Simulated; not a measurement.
# Spin waves in Sr₂CrO₄

Sr₂CrO₄, tetragonal, space group I4/mmm (No. 139), a = 3.772 Å and c = 12.632 Å. Magnons computed with PBEsol with a Hubbard term (U − J = 3.5 eV on Cr, a chosen value on which the result depends), from exchange couplings between the atomic moments.

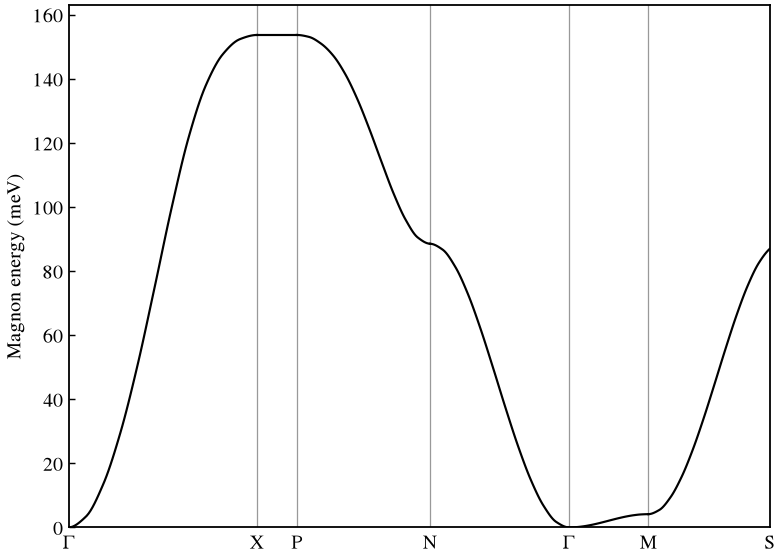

The order computed is ferromagnetic, with moments of 1.82 μB on Cr. It is the lowest of the few orders that were tried for this material, which needn't be the order found in nature. The one branch reaches up to 153.7 meV, at X and P. From Γ towards X the lowest branch starts as the square of the wavevector, as it should in a ferromagnet; the stiffness in that direction is about 290 meV Å². The calculation is adiabatic: no gap from magnetic anisotropy, and no damping, which in a metal can wash out the upper branches.

The structure is taken as given: this run doesn't tell whether it is the form that the compound takes at room conditions.

Cost of the run (SCF, exchange couplings and bands, from a saved state, PBEsol+U, spin-polarised, Sr2CrO4, 7 atoms, k-mesh 10×10×10, cutoff 420 eV): 11 min of wall time on 8 threads of Intel Xeon at 2.70GHz, shared host. The earlier runs whose files it reads are not counted.
